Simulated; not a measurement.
# Structure of TeBr₄

TeBr₄ (space group C2/c, No. 15), a = 18.004 Å, b = 10.949 Å, c = 16.171 Å and β = 116.5°. This is the relaxed structure, by PBEsol.

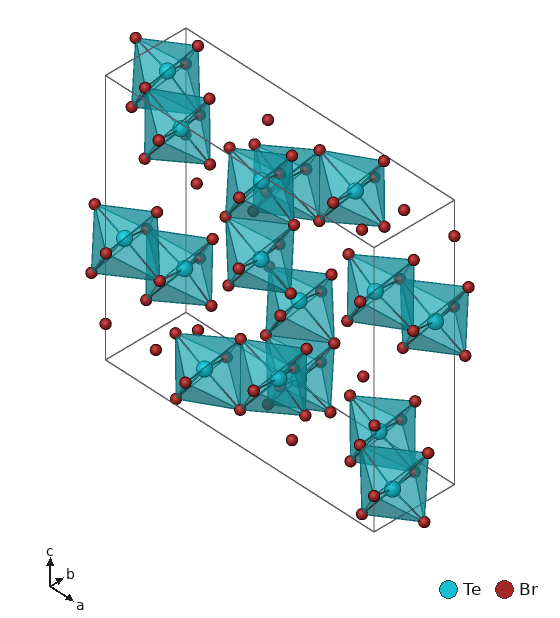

The Te atoms sit inside the shaded polyhedra. Thin lines mark the conventional cell. Atoms beyond the cell are drawn where they complete the neighbours of those inside.

Around each Te lie six Br, at the corners of a distorted octahedron, 2.52–3.04 Å away. The TeBr₆ octahedra share edges with one another. The bonds drawn end within small groups of atoms, which aren't bound to one another.

The conventional cell holds 16 formula units in 2852.6 Å³, which makes a density of 4.17 g/cm³. Whether TeBr₄ takes this structure at room conditions isn't tested here.

Cost of the run (cell relaxation, PBEsol, TeBr4, 40 atoms, k-mesh 3×3×2, cutoff 420 eV): 3.8 min of wall time on 4 threads of Intel Xeon Platinum 8488C (Sapphire Rapids), shared host.
